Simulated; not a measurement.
# SiC (P6_3mc): Mg_i (void), q = 0, part 2 of 2

How does the lattice of SiC (P6_3mc) respond to Mg_i (void) at charge 0, and which states lie at the filling edge? The model is a cell of 108 host atoms with 1 Mg put in.

Plane-wave PAW DFT, r2SCAN; relaxation and single points of a defect supercell.

So far: Set-up; Relaxing the atoms, r2SCAN.

## 3. Levels and charges at this geometry

Level of this step: plane-wave PAW DFT, r2SCAN; single point of a neutral defect supercell on the structure relaxed with r2SCAN; PAW set soft_1.

Defect states can disperse in a cell of this size, so the energy is taken again at a 2×2×2 shifted mesh, on the relaxed structure. This run also reports how far each state near the gap is spread.

The sampling is now a 2×2×2 shifted mesh.

The input, q0.point/input.yaml:

```yaml
crystal:
  checkpoint: "../q0.relax.run"
  host: checkpoint
basis:
  ecutwfc: 500
  xc_grid: 2
hamiltonian:
  xc: r2scan
  pseudopotentials: { kind: paw, paw: { folder: soft_1 } }
kpoints:
  mp_grid: { grid: [2, 2, 2], shift: [0.5, 0.5, 0.5] }
scf:
  occupations: { method: fermi_dirac, width: 0.01 }
  max_iter: 100
output:
  forces: true
  eigenvalues: true
  charged_corrections:
    epsilon: [7.09, 7.09, 7.35]
    static_epsilon: [10.43, 10.43, 10.95]
    defect_position: [0.111111, 0.222222, 0.437048]
  eigenstates: { localisation: true }
  populations: true
  band_densities: [{ bands: [v1, v1] }, { bands: [c1, c1] }]
  write_density: true
  write_potential: true
  volumetric_format: npy
checkpoint:
  read: "../q0.relax.run"
  write: "../q0.point.run"
  compress: false
  write_wavefunctions: false
  write_every: 100000
```

Run with:

```sh
> dft run input.yaml --threads 4 --pin off --max-ram 15073MiB --backend cpu --events-out ev --progress --plain --runs-dir out
```

Numbers of over 12 decimals in the logs are rounded to 6 here.

The program printed:

```text
[...]
crystal.checkpoint: the structure is that of <dir>, a `relax` run, at its step 12: its result, under r2scan at a charge of 0 e; 109 atoms read, 0 with a starting moment; crystal.structure_sha256 for this input is
[...]
Crystal: 109 atoms, lattice volume = 1116.095 Å³
Basis set: ecut = 500 eV, 28399 PW (Γ), exchange–correlation on 144×144×240 points (8 copies of the dense FFT grid, shifted against one another)
Bands: 330, of which v1, the nominal top of the filled ones, is band 221 counted from 1 (220 counted from 0)
Symmetry: 1 space group operations
[...]
k-points: 4 of 8 (time reversal used)
[...]
Stability of the state it starts from, as read at its close in the unpolarized treatment: not read negative (Ritz values of 1 − χ₀K, real part plus size of imaginary part, from 1.1 to 1.6, by its mixing steps under no symmetry)
[...]
SCF iter  11: F=-50050.648556 eV  HF=-50050.648556 eV  |F-HF|=8.81e-9  |Δ(HF+E_count)|=   1.30e-8  Δρ=4.92e-7  dr2=1.19e-8  dr2_τ=3.03e-10  ethr=2.26e-11  ⟨swp⟩=14.5  Hψ=9287  notcnv=0
SCF 1 converged in 11 iterations: F = -50050.648556 eV  dr2 = 1.19e-8
[...]
SCF converged after 11 iterations
Free energy (F): -50050.648556 eV
[...]
Internal energy: -50050.640391 eV  (E = F + TS)
E sigma→0 (E₀):  -50050.644474 eV
Entropy (-TS):   -0.008165 eV (-0.075 meV/atom)
Fermi energy:    12.217862 eV
[...]
--- Forces (eV/Å), atoms counted from 1 ---
  atom   1  Si     0.13042943    -0.07147835     0.08990153
  atom   2  Si    -0.11947695     0.08488978     0.02266136
  [... 2 atoms left out ...]
  atom   5  Si    -0.14691925    -0.03375967    -0.09345438
  [... 2 atoms left out ...]
  atom   8  C      0.22012265    -0.18023220     0.03966973
  [... 2 atoms left out ...]
  atom  11  C     -0.11128917     0.13794220    -0.01308086
  [... 5 atoms left out ...]
  atom  17  Si     0.07181976    -0.04980646     0.01696597
  [... 2 atoms left out ...]
  atom  20  C      0.11495517    -0.19038390    -0.00057301
  [... 2 atoms left out ...]
  atom  23  C      0.02493833     0.11453279     0.08270109
  [... 29 atoms left out ...]
  atom  53  Si    -0.08004190     0.10205997    -0.10721944
  [... 2 atoms left out ...]
  atom  56  C      0.16577818    -0.24784345     0.01751877
  [... 26 atoms left out ...]
  atom  83  C     -0.00891765     0.06249604     0.06160628
  [... 25 atoms left out ...]
  atom 109  Mg     0.02571103    -0.05941331    -0.09390206
  max |Σ_I F_I| component: 4.91e-2 eV/Å
--- Band table (eV) ---
[...]
[... further k-points left out ...]
--- Löwdin populations: 109 sites ---
  site symbol       q [e]
     0     Si      2.9337
     1     Si      3.0269
  [... 2 atoms left out ...]
     4     Si      3.0921
  [... 2 atoms left out ...]
     7      C      5.0615
  [... 2 atoms left out ...]
    10      C      5.0020
  [... 5 atoms left out ...]
    16     Si      3.0870
  [... 2 atoms left out ...]
    19      C      5.0576
  [... 2 atoms left out ...]
    22      C      5.0029
  [... 29 atoms left out ...]
    52     Si      3.0943
  [... 2 atoms left out ...]
    55      C      5.0594
  [... 26 atoms left out ...]
    82      C      4.9988
  [... 25 atoms left out ...]
   108     Mg      8.2752
  spilling = 0.010754 (of n_electrons = 442.000000)
--- Band densities, each state counted as filled ---
  window                                       electrons  max residual (eV)  cut levels
  bands: [v1, v1]                               2.000000             2.5e-9           0
  bands: [c1, c1]                               2.000000             4.6e-5           0
```

Elapsed: 4.9 min, on 4 threads of Arm Neoverse V1, shared host; peak memory 8.1 GiB.

Under r2SCAN at a 2×2×2 shifted mesh the largest force component on this structure is 0.25 eV/Å, so it isn't at rest in these settings.

States next to the filling edge at the first k-point, on the run's own zero (eigenstates.tsv). The participation number counts the atoms that a state is spread over, of 109; bands count from 0.

```tsv
spin	band	energy (eV)	occupation	participation	largest share on	share
both	215	8.867	2.00	71.0	C70	0.03
both	216	9.041	2.00	77.4	C45	0.02
both	217	9.071	2.00	80.0	C84	0.02
both	218	9.182	2.00	65.5	C7	0.03
both	219	9.299	2.00	73.5	C103	0.02
both	220	12.216	1.11	81.3	Si53	0.03
both	221	12.332	0.00	99.7	Si17	0.02
both	222	12.519	0.00	83.4	Si4	0.02
both	223	12.617	0.00	95.4	Si17	0.02
both	224	12.898	0.00	101.7	Si89	0.01
both	225	13.338	0.00	95.3	Si53	0.02
```

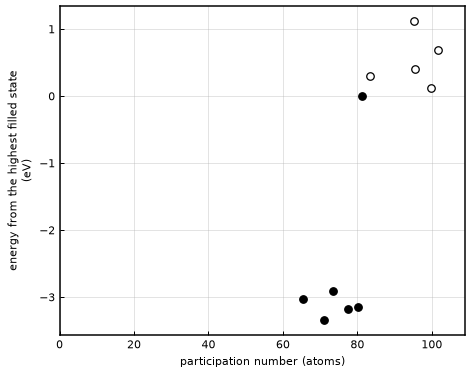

States next to the filling edge at the first k-point: energy against spread. Filled marks are occupied, open marks empty.

Löwdin populations of the atoms near the centre, and their excess over far atoms of the same element, which can also hold differences between inequivalent host sites (the log counts sites from 0):

```tsv
atom	distance from the centre (Å)	electrons	excess
Mg109	0.04	8.275	-
C8	2.01	5.062	0.081
C56	2.04	5.059	0.079
C20	2.06	5.058	0.077
Si5	2.22	3.092	0.147
Si53	2.23	3.094	0.149
Si17	2.24	3.087	0.142
C11	2.36	5.002	0.022
```

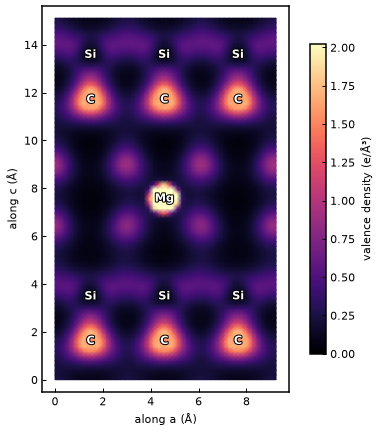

Valence density in the ac plane at fractional y = 0.222, through the centre, with atoms of Si and C and Mg within 0.45 Å of it. It is the smooth field of the valence electrons, not physical close to the nuclei.

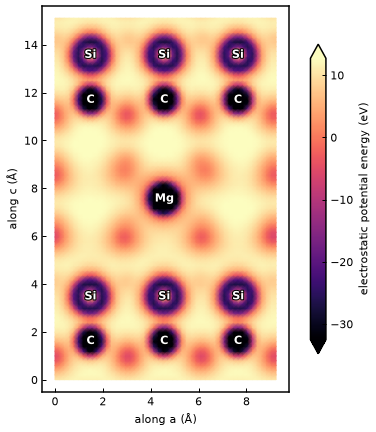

Electrostatic potential energy in the ac plane at fractional y = 0.222, through the centre, with atoms of Si and C and Mg within 0.45 Å of it. With pseudopotentials it is smooth inside the atoms' cores, unlike the true potential.

From the caveats of place-levels on the r2SCAN run of this state at a 2×2×2 shifted mesh, each cut to its opening words:

- charge 0: its alignment with the host at atomic sites is doubtful: the mean over the far sites moves by -0.1522 eV from their farther parts to their nearer, more than [...]
- charge 0: its sublattices stand up to 0.0301 Å off the host's, which by the two runs' forces adds about +0.07 eV to its energy against the host's, and moves the band [...]
- charge 0: its displacements don't fall off away from the defect: farther atoms stand 0.014 Å off the host's places

## 4. Summary of results

```yaml
charge: 0
total_moment: none, the run has no spin polarisation
energy_gained_in_the_first_finished_relaxation_of_this_state_as_set_up: 6.64 eV, from the start as set up
largest_displacement_from_the_places_given_at_the_start: 0.23 Å
neighbours_of_mg109: C 2.02, C 2.02, C 2.03, Si 2.24, Si 2.25, Si 2.26 Å
states_at_the_filling_edge: filled in part
```

In words: At charge 0 the cell relaxes by 6.64 eV from its start (a figure that depends in part on that start) in its first finished relaxation; after the last one (r2SCAN) atoms stand up to 0.23 Å from the places given at the start. place-levels (r2SCAN) holds charge 0 at 0 μB (lowest) and 2 μB (0.04 eV over the lowest), and puts (+1/0) at 2.43 eV above the valence top, with a gap of 2.37 eV. The energy fell by 6.640 eV from the randomly displaced start; against the sites as typed, Si17 ends farthest off, by 0.23 Å, once the mean shift is taken out. Under r2SCAN at a 2×2×2 shifted mesh, some levels at the filling edge are filled in part, under a smearing of 0.01 eV. Limits: r2SCAN makes the gap too small and tends to spread out bound carriers; force components of up to 0.25 eV/Å remain in a run at the final settings.

[Logs are printed without paths, hosts, clocks, repeated set-up lines and the standing remarks that a program may print on its own settings, such as how far it seeks lower states.]

[Hosts, paths, dates, database ids (printed as entryN), source tags and the programs' standing remarks are cut or masked in the printed files.]

[A defect's name tells the site on which it was built; relaxed atoms can leave that site.]

[For some hosts the program warned that the k-mesh of the response run may be too coarse for force constants and the static dielectric constant; such warnings are not shown here.]
